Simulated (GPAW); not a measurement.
# GaP with and without local fields

GaP in the cubic space group F4̄3m, with a = 5.451 Å. GPAW computed the response with PBE, with local fields in the random-phase approximation (RPA), on a mesh of 11 × 11 × 11 k-points, with Lorentzian lines of 0.30 eV full width, widened afterwards by a Gaussian of 0.44 eV to dampen the ripples of the k-mesh.

An outer field makes the electrons answer unevenly within the cell, and that unevenness acts back on them. Leaving it out gives the dashed curve.

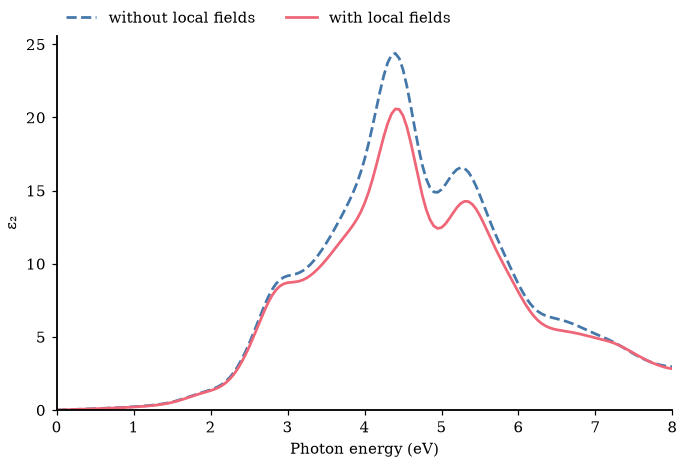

Local fields take the electrons' dielectric constant ε∞ from 10.66 to 9.72, a change of −8.8 %. Over the range shown they shrink the area under ε₂ by 11 %. The tallest peak of ε₂ stays near 4.4 eV while its height goes from 24.4 to 20.6.

Weak waves in the curves can still stem from the k-mesh. The attraction between electron and hole is left out; it would move strength to lower energies. The smallest gap of all, 1.61 eV on the mesh, is indirect; the weak absorption that sets in there needs phonons and is missing here. PBE as a rule gives too small gaps, so direct absorption probably starts at a higher energy in the real crystal.

Wall times in the study that this comes from, which may hold more runs than are used here (GPAW, PBE, GaP, 2 atoms, cutoff 500 eV), all on 1 thread of Intel Xeon Platinum 8375C at 2.90GHz (Ice Lake), shared host:

| run | k-mesh | local-field cutoff | wall time |
| --- | --- | --- | --- |
| SCF | 7×7×7 | – | 3.3 s |
| states at fixed density | 11×11×11 | – | 13 s |
| dielectric function | 11×11×11 | 50 eV | 3.6 s |

Each time is that of one step. Some steps read the files of earlier runs, which need not all be listed here.
